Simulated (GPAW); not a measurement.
# The band structure of ZrSe₂

ZrSe₂ in the trigonal space group P3̄m1, with a = 3.798 Å and c = 6.192 Å. The plot shows bands taken from an LDA calculation by GPAW (a plane-wave cutoff of 450 eV). Dots are the computed points. Zero is the top of the valence band.

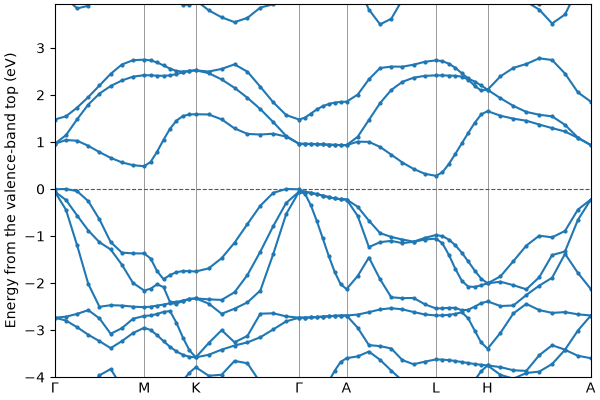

## Read from the plot

1. Where on the path is the highest filled state?
2. Where does the lowest empty state lie?
3. Is the gap on this path direct, and how large is it?

## Answers

1. Between Γ and M (about 13 % of the way from Γ).
2. At L.
3. Indirect, 0.28 eV; the smallest vertical gap is 0.97 eV.

LDA as a rule gives too small a gap, so the measured one is probably larger. The run leaves out spin–orbit coupling, which splits some of these bands by up to a few tenths of an eV.

Measured cost of this study's runs, whether or not they are used above (GPAW, LDA, ZrSe2, 3 atoms, cutoff 450 eV), all on 4 MPI ranks of Arm Neoverse V1, shared host:

| run | k-mesh | wall time |
| --- | --- | --- |
| SCF | 6×6×4 | 5.7 s |
| bands | – | 9.7 s |

Each time is that of one step. Some steps read the files of earlier runs, which need not all be listed here.
